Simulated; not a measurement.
# Pt: single-point calculation

- system: Pt (P6₃/mmc, 2 atoms in the cell)
- method: DFT, revPBE, plane waves, PAW, no spin polarisation

The structure derives from a Materials Project entry. Figures and captions count atoms from 1; the log counts them from 0 in places.

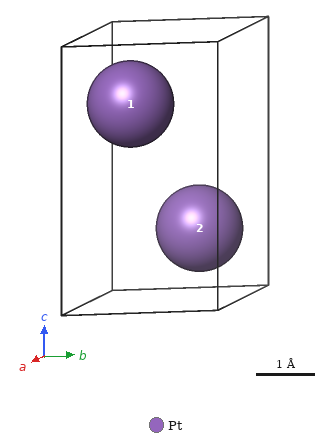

*The structure as given in the input (spheres-only view of the cell of the calculation, seen slightly off an axis; atoms are numbered from 1 in the order of the input).*

### The input
```yaml
crystal:
  lattice:
    - [2.75489891, 0.0, 0.0]
    - [-1.377449455, 2.3858124409, 0.0]
    - [0.0, 0.0, 4.708552626]
  atoms:
    - { symbol: Pt, position: [0.6666666667, 0.3333333333, 0.75] }
    - { symbol: Pt, position: [0.3333333333, 0.6666666667, 0.25] }
basis:
  ecutwfc: 420
  precision: f64
kpoints:
  mp_grid: { grid: [18, 18, 10] }
hamiltonian:
  xc: revpbe
scf:
  occupations: { method: fermi_dirac, width: 0.15 }
  eigensolver: { kind: davidson }
output:
  forces: true
  eigenvalues: true
  stress: true
```

Run on 1 thread of Intel Xeon (Sapphire Rapids), 32 GiB of memory available, shared host.

Command:
```bash
dft run input.yaml --threads 1 --pin off --max-ram 3072MiB --backend cpu --events-out ev --progress --plain --runs-dir out
```

### What the program printed
```
Engine: dft, x86_64-unknown-linux-gnu
Pseudopotentials: kind: paw
Pseudopotential: Pt, paw, valence charge 18, recommended cutoff 420 eV (normal), Pt.paw
Functional definition: revPBE
  parameter kappa = 1.245
  parameter beta = 0.06672455060314922
  exchange = pbe_x(kappa = kappa, mu = beta*pi^2/3)
  correlation = pbe_c(beta = beta)
Crystal: 2 atoms, lattice volume = 30.948 Å³
Basis set: ecut = 420 eV, 597 PW (Γ), exchange–correlation on 40×40×64 points (8 copies of the dense FFT grid, shifted against one another)
Bands: 22, of which v1, the nominal top of the filled ones, is band 18 counted from 1 (17 counted from 0)
Symmetry: 24 space group operations
Space group: P63/mmc (ITA 194), of the structure as read, at distance tolerance 3.1e-5 Å
k-points: 222 of 3240
Non-local potential: Pt, projectors of the file, l = 0: 3, l = 1: 2, l = 2: 2, l = 3: 1
PAW form: soft (Blöchl's): semilocal exchange-correlation on the pseudo side does not see the compensation charge
PAW frozen core: Pt, regenerated for the run's functional, and the local potential with it (the file was generated under x = pbe(κ = 0.804, μ = 0.2195149727645171), c = pbe(β = 0.06672455060314922))
PAW one-centre angular grid: Pt, 590 points (default); XC on 64 Gauss nodes
Initial density: superposition of atomic densities (neutral atoms: chi_scale 0, normalization atom), corrected by the library's trained network
Initial wavefunctions: pseudopotential atomic-orbital guess
Functional: x = revpbe(κ = 1.245, μ = 0.2195149727645171), c = pbe(β = 0.06672455060314922)
SCF iter   1: F=—  HF=-25065.631532 eV  |F-HF|=—  |Δ(HF+E_count)|=         —  Δρ=4.53e-3  dr2=1.91e-3  ethr=1.77e-3  ⟨swp⟩=6.7  Hψ=19393  notcnv=0
preconditioner: auto → Kerker (q_TF=auto, 2.798 Å⁻¹)  [metal: Δε(μ)=0.006 eV  Ē_g=9.294 eV  σ=0.150 eV  W_gap=0.01  n_scr=10 (ndim 8)  ℏωp=29.9 eV  f_vac=0.000  D(μ)=3.30/eV (n_scr^D=36)]
SCF iter   2: F=—  HF=-25065.633255 eV  |F-HF|=—  |Δ(HF+E_count)|=   1.72e-3  Δρ=2.50e-3  dr2=5.53e-4  ethr=5.31e-6  ⟨swp⟩=3.0  Hψ=12117  notcnv=0
iter 3 solved again at ethr=3.84e-8 eV; its pass at ethr=1.54e-6 eV (dr2=1.38e-5 eV) is discarded
SCF iter   3: F=—  HF=-25065.634097 eV  |F-HF|=—  |Δ(HF+E_count)|=   8.41e-4  Δρ=3.45e-4  dr2=1.41e-5  ethr=3.84e-8  ⟨swp⟩=2.9  Hψ=20643  notcnv=0
SCF iter   4: F=—  HF=-25065.634094 eV  |F-HF|=—  |Δ(HF+E_count)|=   2.66e-6  Δρ=5.11e-5  dr2=5.15e-7  ethr=3.84e-8  ⟨swp⟩=3.0  Hψ=11482  notcnv=0
iter 5 did not close the SCF: its close was put off for the readings that it lacked (scf_convergence_deferred on its scf_iter line)
SCF iter   5: F=-25065.634094 eV  HF=-25065.634094 eV  |F-HF|=1.79e-9  |Δ(HF+E_count)|=   1.19e-7  Δρ=1.55e-5  dr2=6.83e-8  ethr=1.43e-9  ⟨swp⟩=2.8  Hψ=9400  notcnv=0
SCF iter   6: F=-25065.634094 eV  HF=-25065.634094 eV  |F-HF|=1.94e-9  |Δ(HF+E_count)|=   7.14e-9  Δρ=4.39e-6  dr2=5.25e-9  ethr=1.90e-10  ⟨swp⟩=2.5  Hψ=9254  notcnv=0
SCF 1 converged in 6 iterations: F = -25065.634094 eV  dr2 = 5.25e-9
  Residual-converged pass: ⟨swp⟩=2.9  Hψ=10239  notcnv=0  max |occ|·‖R‖ = 6.7e-6 eV (tolerance 6.7e-6 eV)  dr2=5.50e-9  dr2_onsite=4.27e-10  max |Δocc| = 2.3e-10
  greatest PAW one-centre occupation: 1.000 electrons in one spin orbital (limit 2), on the Pt atom at site 1 (counted from 0), in its partial waves of l = 0
```

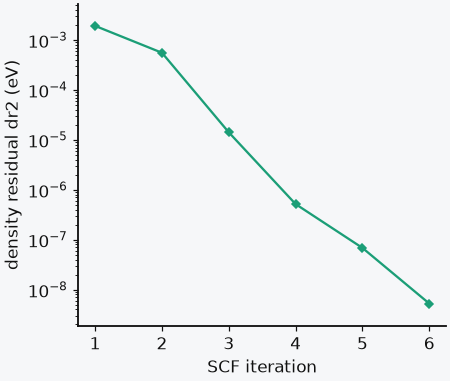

*Convergence of the self-consistent field: density residual dr2 against the SCF iteration.*

The residual falls at every step.

```
SCF converged after 6 iterations
Free energy (F): -25065.634094 eV
Harris-Foulkes:  -25065.634094 eV  (|F-HF|=1.94e-9)
Internal energy: -25065.399077 eV  (E = F + TS)
E sigma→0 (E₀):  -25065.516586 eV
Entropy (-TS):   -0.235017 eV (-117.508 meV/atom)
Fermi energy:    22.677976 eV
--- Per-component energies (eV) ---
  E_band       = -277.767914
  E_kinetic    = 1275.477572
  E_local      = -2994.310767  (includes V_loc(G=0)·N_el)
  E_nonlocal   = 398.922298
  E_hartree    = 1111.724677
  E_xc         = -523.955397
  E_vxc        = -605.633118  (∫ρ·V_xc dr)
  E_paw        = -18927.384445  (= ΣΔE_a)
  E_vpaw       = -575.677238  (= ΣTr[D̂ρ^β])
  E_aug_tail   = 0.000407  (compensation charges beyond the density's cutoff)
  E_ewald      = -5405.819398
  E_core_change = -0.054026  (= ΣΔE_core)
  E_smearing   = -0.235017  (= −TS)
  E_closure    = 0.000000  (closes the sum)
  Σ components = -25065.634094   (vs F -25065.634094, Δ=0.00e0)
--- Forces (eV/Å), atoms counted from 1 ---
  atom   1  Pt    -0.00000000     0.00000000     0.00000000
  atom   2  Pt    -0.00000000    -0.00000000     0.00000000
  max |Σ_I F_I| component: 3.70e-17 eV/Å
--- Stress (GPa, compression-positive) ---
        8.406789       0.000000       0.000000
       -0.000000       8.406789       0.000000
        0.000000       0.000000       7.719271
  P = ⅓ Tr σ = 8.1776 GPa (81.776 kbar)
--- Band table (eV; the first three rows and the last of 222) ---
  k-point 0: bands = ["-75.7004", "-75.6772", "-30.0635", "-29.7960", "-29.7960", "-29.7485", "-29.7485", "-29.6888", "12.7473", "15.4601", "18.6868", "19.1382", "19.1382", "19.5423", "19.5423", "20.6699", "20.6699", "21.9455", "22.3980", "22.3980", "27.6811", "37.6392"]
  k-point 1: bands = ["-75.6998", "-75.6778", "-30.0545", "-29.7949", "-29.7949", "-29.7496", "-29.7496", "-29.6982", "12.8377", "15.4522", "18.6605", "19.1199", "19.1199", "19.5126", "19.5126", "20.7437", "20.7437", "21.5194", "22.3820", "22.3820", "28.2682", "37.3499"]
  k-point 2: bands = ["-75.6982", "-75.6794", "-30.0284", "-29.7915", "-29.7915", "-29.7530", "-29.7530", "-29.7253", "13.1019", "15.4119", "18.5926", "19.0829", "19.0829", "19.4326", "19.4326", "20.6075", "20.9414", "20.9414", "22.3268", "22.3268", "29.6708", "36.9518"]
  k-point 221: bands = ["-75.6612", "-75.6612", "-30.0828", "-30.0828", "-30.0437", "-30.0437", "-29.7826", "-29.7826", "17.3599", "17.3599", "18.0080", "18.0080", "18.9101", "18.9101", "20.2088", "20.2088", "22.4634", "22.4634", "29.2705", "29.2705", "29.3603", "29.3603"]
```

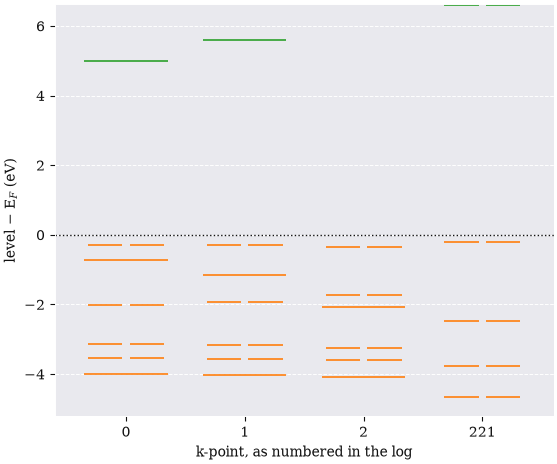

*Kohn–Sham levels near the Fermi level (dotted) at the few k-points that the log prints; levels within 0.02 eV of each other stand side by side.*

The system is metallic on the full mesh.

### Results in brief

| quantity | value |
| --- | --- |
| outcome | converged |
| space group (tolerance 0.01 Å) | P6₃/mmc (194) |
| electrons treated | 36 |
| free energy | −25065.6341 eV |
| Fermi energy | 22.678 eV |
| gap on the k-point mesh | none (metallic) |
| pressure | 8.18 GPa |
| largest force (length of the vector) | under 0.001 eV/Å |
| wall time | 6.3 s |
| peak memory | 0.41 GiB |

### Notes

Settings chosen away from the usual ones: hamiltonian.xc set to revpbe (from pbesol); scf.eigensolver.kind set to davidson; basis.precision set to f64. Results for this metal are sensitive to the k-point mesh. Spin–orbit coupling is left out, which matters for Pt. The cell is under a pressure of 8.2 GPa at this level, so it is not at its equilibrium volume.
